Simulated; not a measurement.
# CuCl: electron bands

Nantokite (CuCl) (space group F4̄3m, No. 216); a = 5.406 Å. The bands below were computed with PBEsol (a plane-wave cutoff of 420 eV and 12 × 12 × 12 k-points). Dots are the computed points. Zero is the top of the valence band.

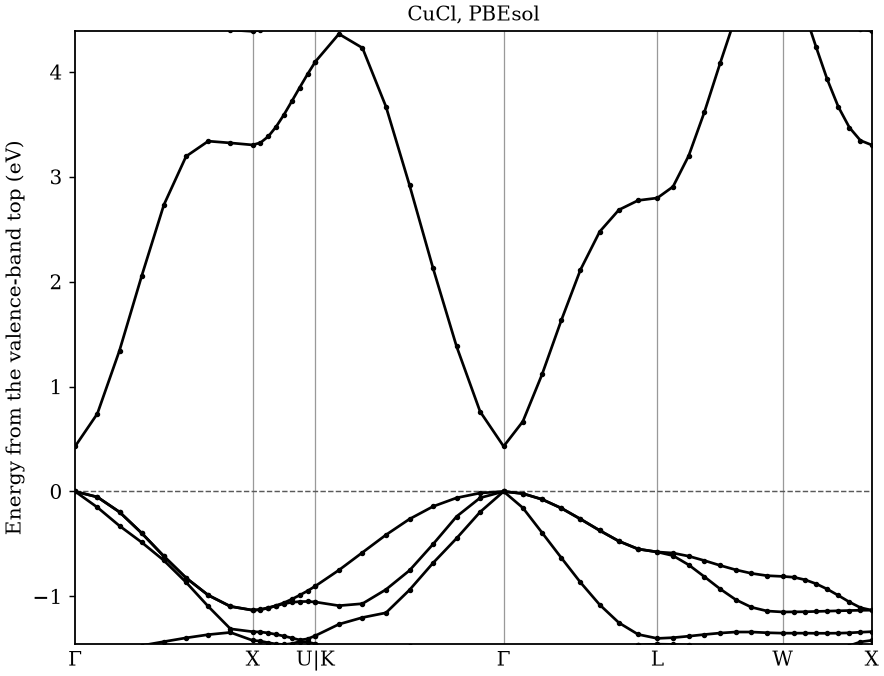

Both band edges lie at Γ on this path. The gap is 0.43 eV and direct on this path, to within 0.01 eV. Gaps from PBEsol tend to fall short of measured ones, often by a third or more.

| point | highest filled (eV) | lowest empty (eV) | difference (eV) |
| --- | --- | --- | --- |
| Γ | 0.00 | 0.43 | 0.43 |
| X | −1.13 | 3.30 | 4.44 |
| U | −0.90 | 4.10 | 5.00 |
| K | −0.90 | 4.10 | 5.00 |
| L | −0.58 | 2.80 | 3.38 |
| W | −0.81 | 4.94 | 5.75 |

Some of these levels lie outside the frame of the plot.

Measured cost of the runs behind these results (PBEsol, CuCl, 2 atoms, k-mesh 12×12×12, cutoff 420 eV), all on 4 threads of Arm Neoverse V2, shared host:

| run | dense mesh | wall time |
| --- | --- | --- |
| SCF | – | 1.4 s |
| SCF, dense-mesh levels and bands, from a saved state | 24×24×24 | 5.7 s |
